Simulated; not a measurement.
# Which axis? Three views of KTaF₆

KTaF₆ (space group P4₂/mcm, No. 132), with a = 5.285 Å and c = 9.822 Å. The picture shows the structure after relaxing cell and atoms with PBEsol.

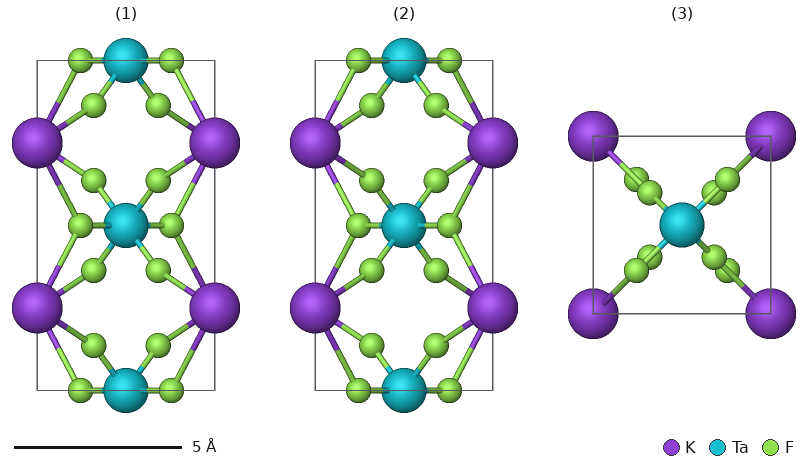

**Which panel looks down c?** Panel (3). Down c the outline of a tetragonal cell is a square, 5.28 Å on a side. The other two show rectangles of 5.28 by 9.82 Å.

Atoms that lie behind one another merge in such a view: the 25 balls drawn show at 21 places down a, 21 places down b and 13 places down c.

The structure is taken as given: this run doesn't tell whether it is the form that the compound takes at room conditions.

The run (cell relaxation, PBEsol, KTaF6, 16 atoms, k-mesh 5×5×3, cutoff 420 eV) took 2.6 min on 1 thread of Arm Neoverse V2, shared host.
